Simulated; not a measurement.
System: CrCoGe, space group P6_3/mmc, 6 atoms in the cell.

```cif
data_structure
_symmetry_space_group_name_H-M 'P 1'
_symmetry_Int_Tables_number 1
_cell_length_a 4.0951
_cell_length_b 4.0951
_cell_length_c 5.1022
_cell_angle_alpha 90.000
_cell_angle_beta 90.000
_cell_angle_gamma 120.000
_cell_volume 74.10
loop_
_atom_site_label
_atom_site_type_symbol
_atom_site_fract_x
_atom_site_fract_y
_atom_site_fract_z
_atom_site_occupancy
Cr1 Cr 0.00000 0.00000 0.00000 1
Cr2 Cr 0.00000 0.00000 0.50000 1
Co1 Co 0.33333 0.66667 0.25000 1
Co2 Co 0.66667 0.33333 0.75000 1
Ge1 Ge 0.33333 0.66667 0.75000 1
Ge2 Ge 0.66667 0.33333 0.25000 1
```

DFT r2SCAN, scalar-relativistic, plane waves, PAW, spin-polarised, 12×12×8 k mesh, Gaussian smearing of 0.1 eV.

Predict the main features of the band structure and density of states. The path is Γ–M–K–Γ–A–L–H–A|L–M|H–K.

A metal: bands cross the Fermi level along this path. The density of states at the Fermi level is about 3.1 per eV and cell (mean within 0.25 eV), or 0.52 per atom. By projected weight, the states within 0.3 eV of the Fermi level are Cr (50 %) and Co (40 %). At the Fermi level spin up gives about 2 and spin down about 1.1 states per eV, a polarisation (up − down)/(up + down) of about 0.3.

The run may have settled in a state above the lowest, so this need not be the ground state.

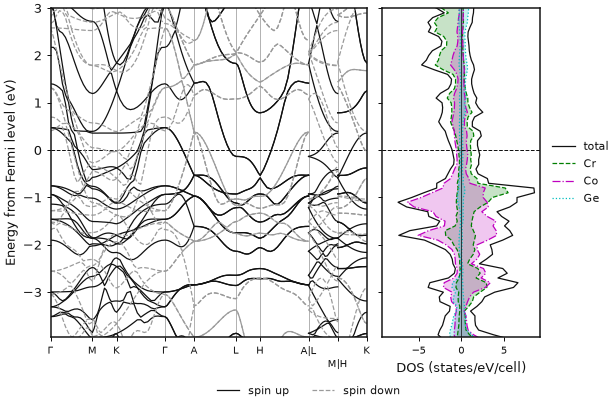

Band structure and density of states. Energies are counted from the Fermi level. The partial curves are projected on Löwdin-orthogonalised atomic shells. Spin-down states are drawn negative.

Time and hardware: the r2SCAN single point behind this (6 atoms in its input) took 5.1 min on one thread of Intel Xeon Platinum 8488C (Sapphire Rapids), with a peak memory of 1.2 GiB. The command was `dft run input.yaml --threads 1 --pin off --max-ram 2560MiB --backend cpu --events-out ev --progress --plain --runs-dir out`. The host was shared, and the program was a development build.
